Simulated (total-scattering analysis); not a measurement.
# Which pairs make the peaks of G(r)? The case of aqueous FeCl₂, 0.9 mol/kg

The sample is aqueous FeCl₂, 0.9 mol/kg at 300 K, 915 atoms in a periodic box. The method: classical molecular dynamics, divalent ions of Li, Roberts, Chakravorty and Merz (J. Chem. Theory Comput. 9, 2733 (2013)); Joung-Cheatham ions (J. Phys. Chem. B 112, 9020 (2008)); SPC/E water (Berendsen, Grigera and Straatsma, J. Phys. Chem. 91, 6269 (1987)). The density is 1.09 g/cm³. All curves are averages over 12.5 ps.

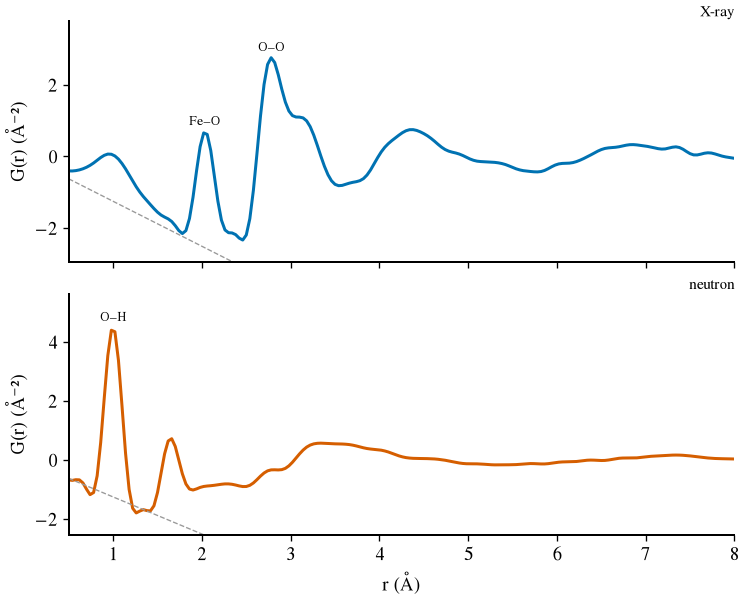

In the X-ray curve the peak at 2.04 Å comes mainly from Fe–O pairs and that at 2.78 Å from O–O pairs. In the neutron curve the peak at 1.00 Å comes mainly from O–H pairs. X-rays bring out O–O (53 % of their weight at Q = 0, 9 % for neutrons), neutrons H–H (46 % against 3 %). Hydrogen is taken as deuterium. The dashed line is −4πρ₀r, with 0.0999 atoms per Å³, which an ideal G(r) follows below the shortest distance between atoms. The curves include the broadening of a measurement up to Q = 25 Å⁻¹ with a Lorch window.

The run (LAMMPS, dynamics of 21800 steps in all, FeH120Cl2O60, 915 atoms) took 71 s on 1 thread of Arm Neoverse V2, shared host.
